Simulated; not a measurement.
# Electron–phonon coupling in IrO₂

IrO₂ in the tetragonal space group P4₂/mnm, a = 4.529 Å and c = 3.180 Å. Computed with PBE: phonons by linear response on 3 × 3 × 4 wavevectors and couplings interpolated to a 12 × 12 × 16 mesh, at the computed lattice constants.

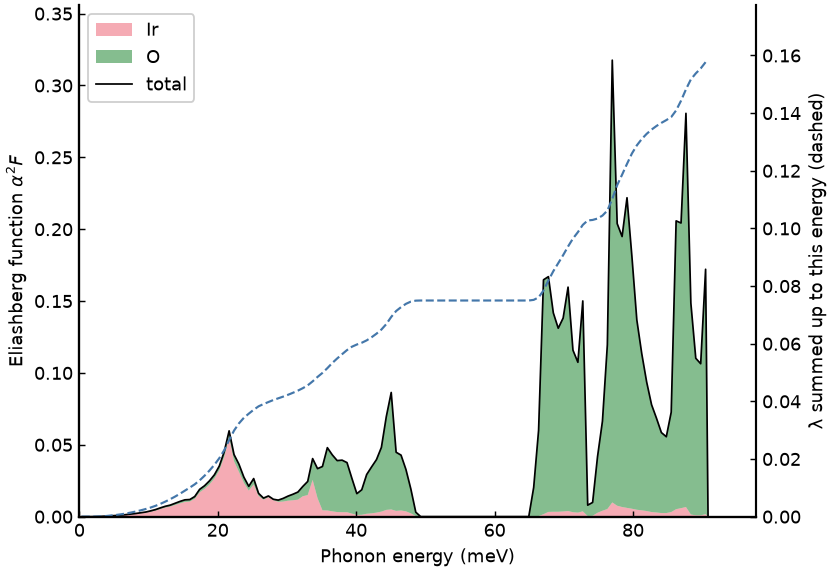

α²F counts the phonons at each energy, weighted by how strongly they scatter electrons at the Fermi level; λ is twice the integral of α²F(ω)/ω. The dashed line ends at λ = 0.16. Phonons under 67.2 meV supply half of it. O accounts for 71 % of λ. The logarithmic mean of the phonon energies, weighted by the coupling, is 46.0 meV. The density of states at the Fermi level is 1.50 per eV, spin and cell.

Spin–orbit coupling is left out; with Ir in the crystal it can change these values noticeably.

Run time: 1.7 min on 1 × NVIDIA GB200 (shared by up to 2 runs) with 16 threads of Arm Neoverse V2, shared host (DFPT phonons and electron-phonon coupling, PBE, IrO2, 6 atoms, k-mesh 9×9×12, cutoff 420 eV, q-mesh 3×3×4, dense mesh 12×12×16).
